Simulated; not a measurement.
# O vacancy in B₂O₃: how the atoms around it move

An O vacancy in B₂O₃, a crystal with space group Cmc2₁: charge state +1, in a supercell of 79 atoms whose total spin moment was set to 1 μB. The atoms were relaxed with PBEsol.

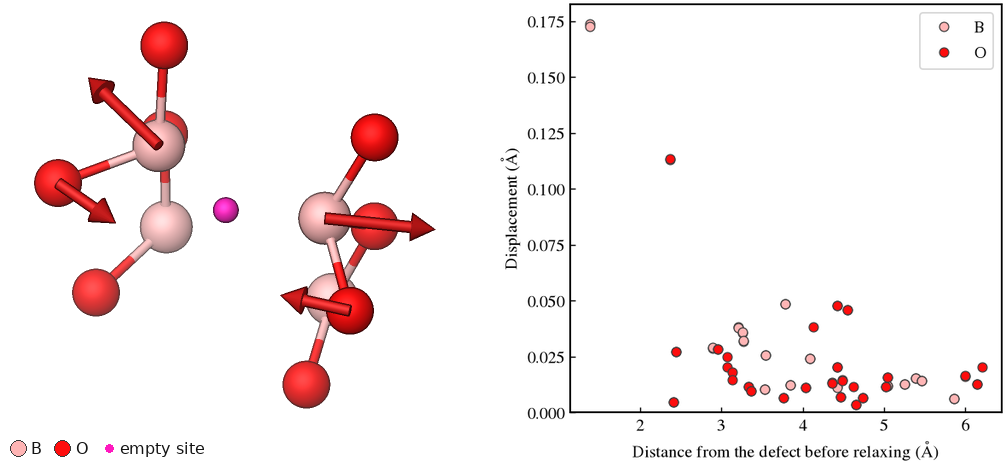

Left: the surroundings of the defect before relaxing, with arrows 9 times as long as the displacements. Right: how far each atom moves.

The nearest neighbours of the empty site are two B. Their distance from it grows from 1.38 to 1.55 Å on average. The largest displacement is 0.17 Å; beyond 4.1 Å, half the shortest distance between a defect and its periodic image, no atom moves by more than 0.05 Å.

Run time: 2.5 min on 2 threads of Arm Neoverse V2, shared host (relaxation of atoms, PBEsol, spin-polarised, B32O47, 79 atoms, charge +1, k-mesh 1×1×1, cutoff 420 eV).
